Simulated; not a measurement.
Below: the site moment of Ta2CoO6, space group P4_2/mnm.

Computed with an electronic-structure code: PBEsol with U = 3.5 eV on Co d; plane-wave spin-polarised DFT, collinear, default PAW files, self-consistent single point. Settings: cutoff 420 eV, 8×4×4 k-mesh, Fermi-Dirac occupations, smearing width 0.1 eV, search for lower states off, initial order antiferro q=(0,1/2,0) +-+-, supercell matrix ([1, 0, 0], [0, 2, 0], [0, 0, 1]), start orbitals matrices of the lowest run so far, starting moments on Co, summing to 0 μB. Functional: PBEsol with U = 3.5 eV on Co d. The state is antiferromagnetic and need not be the lowest. The cell is a database entry; whether it is the phase that this substance takes at low temperature was not checked, so the results belong to this structure alone. The program's own search for lower states was off in the run that this rests on.

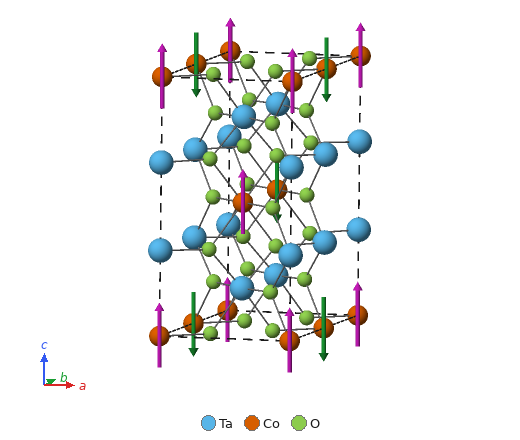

Site moment as arrows, the longest 2.56 μB. Up and down stand for the sign. Arrows give size and sign along the axis of quantisation, drawn up and down the page. The two directions have two colours. Some periodic images of atoms are drawn too.

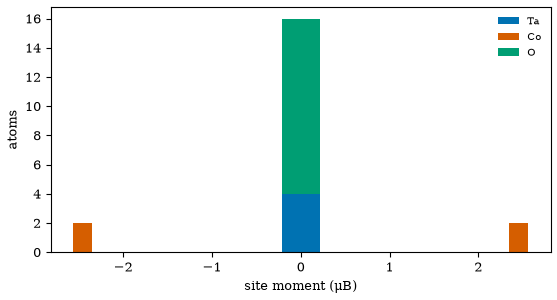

Site moment as a stacked histogram.

Q: Read off the main features.

Opposed moments of equal size cancel, so the cell has no net moment. Symmetry leaves 4 kinds of site among the 36 atoms, and equivalent atoms carry values of equal size. Of the site moment by atom, the largest in size is 2.56 μB, on Co9.

Site moment by element, in μB:

| element | atoms | mean | spread (r.m.s.) | least | largest |
| --- | --- | --- | --- | --- | --- |
| Ta | 8 | 0.00 | 0.00 | 0.00 | 0.00 |
| Co | 4 | 0.00 | 2.56 | -2.56 | 2.56 |
| O | 24 | 0.00 | 0.03 | -0.03 | 0.03 |

The atoms farthest from the mean of their element:

| atom | x, y, z (Å) | site moment (μB) |
| --- | --- | --- |
| Co12 | 2.37, 7.10, 4.59 | -2.56 |
| Co11 | 2.37, 2.37, 4.59 | 2.56 |
| Co10 | 0.00, 4.74, 0.00 | -2.56 |
| Co9 | 0.00, 0.00, 0.00 | 2.56 |
| O27 | 3.77, 0.96, 7.57 | 0.03 |
| O29 | 3.77, 0.96, 1.60 | 0.03 |
| O21 | 1.41, 1.41, 2.99 | 0.03 |
| O35 | 1.41, 1.41, 6.19 | 0.03 |

The run (SCF, PBEsol+U, spin-polarised, Ta2CoO6, 36 atoms, k-mesh 8×4×4, cutoff 420 eV) took 7.5 s on 1 × NVIDIA GB200 (shared by up to 2 runs) with 32 threads of Arm Neoverse V2, shared host.

[Hosts, paths, dates, database ids (printed as entryN), source tags and the programs' standing remarks are cut or masked in the printed files.]

[Where a cell is said to come from a database of computed structures, the database is the Materials Project.]
